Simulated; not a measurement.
# A hop: V_O in LaScO₃

An O vacancy in LaScO₃ (Pnma), in a supercell of 40 atoms. A path for an O atom between two relaxed sites was found by the nudged elastic band method with three images, the highest of which climbs to the saddle (PBE). Points are images; the line only guides the eye.

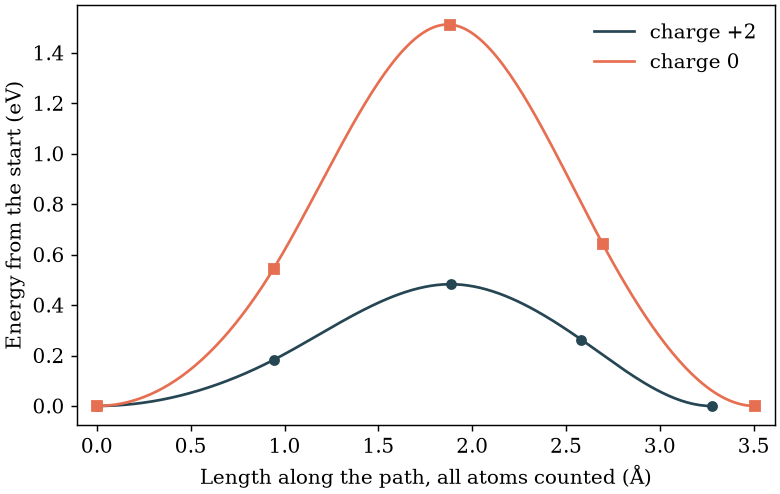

The hop is easiest in charge state +2 and hardest in 0. The barrier in charge state +2 is 0.48 eV, the same both ways to within 0.01 eV. At the highest image the moving O atom is 1.96 Å from its nearest neighbour, a Sc atom, against 2.07 Å at the start. The barrier in charge state 0 is 1.51 eV, the same both ways to within 0.01 eV. With an assumed attempt frequency of 10¹³ per second, that means about 9.1 × 10⁹ hops per second at 800 K in charge state +2. No image-charge correction is applied; it largely cancels along a path at fixed charge. The host's structure is taken as given; whether LaScO₃ has it at room conditions isn't tested.

Values given without a source come from calculations.

Run times and hardware (nudged elastic band, PBE, La8Sc8O23, 39 atoms, k-mesh 1×1×1, cutoff 420 eV), all on 4 threads of Arm Neoverse V1, shared host:

| charge | wall time |
| --- | --- |
| +2 | 1.9 min |
| 0 | 1.7 min |
